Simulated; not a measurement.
System: Mg₂TiN₂, space group C2/m (No. 12), 10 atoms in the cell.

```
Mg Ti N
1.0
     4.94167   -2.21095    0.00753
     4.94167    2.21095    0.00753
    -2.25322    0.00000    5.75171
Mg Ti N
4 2 4
Direct
  0.33342 0.33342 0.41421
  0.66658 0.66658 0.58579
  0.99443 0.99443 0.26531
  0.00557 0.00557 0.73469
  0.65549 0.65549 0.11057
  0.34451 0.34451 0.88943
  0.82297 0.82297 0.39143
  0.17703 0.17703 0.60857
  0.49895 0.49895 0.77105
  0.50105 0.50105 0.22895
```

Method: DFT PBE, scalar-relativistic, plane waves, PAW, no spin polarisation, 10×10×8 k mesh, 420 eV cutoff, Gaussian smearing of 0.1 eV.

What does the calculation give for the electronic structure? The path is Γ–C|C2–Y2–Γ–M2–D|D2–A–Γ|L2–Γ–V2.

A metal: 2 bands cross the Fermi level along this path. The last band that the electron count would fill rises to 0.51 eV above the Fermi level between D2 and A, leaving holes there, and the next band dips to 0.23 eV below it between M2 and D, holding electrons: an overlap of 0.74 eV. At A the nearest levels lie 0.65 eV below and 0.47 eV above the Fermi level. The density of states at the Fermi level isn't well fixed here: it changes fast, and within 0.3 eV it runs from 1.1 to 3.2 per eV and cell.

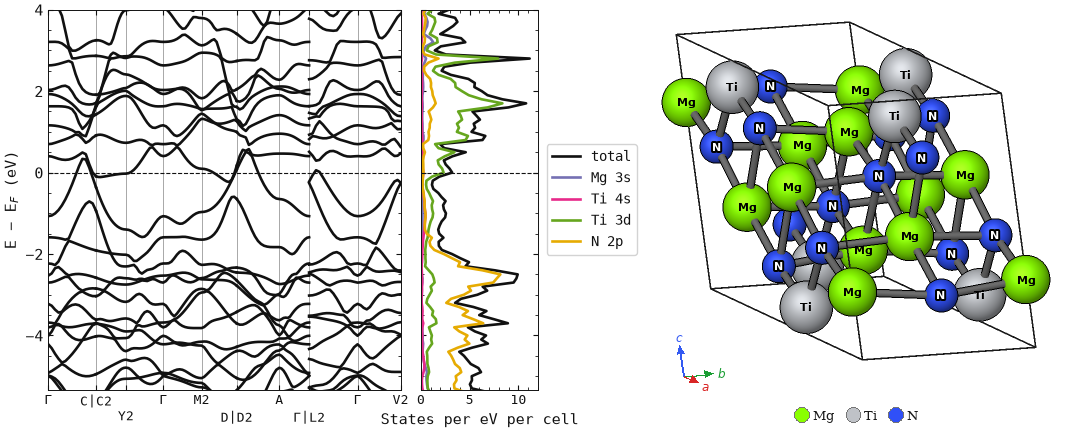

Band structure and density of states, beside the structure. Energies are counted from the Fermi level. The partial curves are projected on Löwdin-orthogonalised atomic shells.

Cost: the PBE single point behind this (10 atoms in its input) took 1.7 min on 4 threads of Arm Neoverse V1, with a peak memory of 2.2 GiB. Launch command: `dft run input.yaml --threads 4 --pin off --max-ram 8192MiB --backend cpu --events-out ev --progress --plain --runs-dir out`. The host was shared, and the program was a development build.
